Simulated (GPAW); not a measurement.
# LiCl: electron bands

LiCl, cubic, space group Fm3̄m (No. 225), with a = 5.143 Å. The plot shows bands taken from an LDA calculation by GPAW (a plane-wave cutoff of 600 eV). Dots are the computed points. Zero is the top of the valence band.

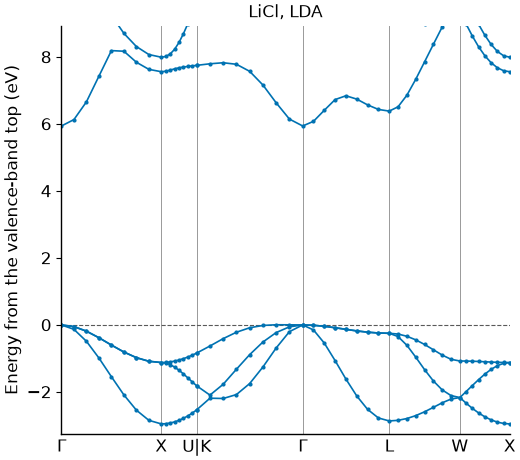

On the lines shown, the highest filled state is between Γ and K (about 25 % of the way from Γ), the lowest empty one at Γ. The gap is 5.94 eV, only 5 meV less than the smallest vertical one. The top valence bands (3 of them) reach down to −3.0 eV. Gaps from LDA tend to fall short of measured ones, often by a third or more.

| point | highest filled (eV) | lowest empty (eV) | difference (eV) |
| --- | --- | --- | --- |
| Γ | −0.01 | 5.94 | 5.94 |
| X | −1.13 | 7.56 | 8.68 |
| U | −0.85 | 7.75 | 8.59 |
| K | −0.85 | 7.75 | 8.59 |
| L | −0.25 | 6.38 | 6.63 |
| W | −1.08 | 9.23 | 10.32 |

Some of these levels lie outside the frame of the plot.

Wall times in the study that this comes from, which may hold more runs than are used here (GPAW, LDA, LiCl, 2 atoms, cutoff 600 eV), all on 8 MPI ranks of Arm Neoverse V1, shared host:

| run | k-mesh | wall time |
| --- | --- | --- |
| SCF | 8×8×8 | 4.7 s |
| bands | – | 5.2 s |

Each time is that of one step. Some steps read the files of earlier runs, which need not all be listed here.
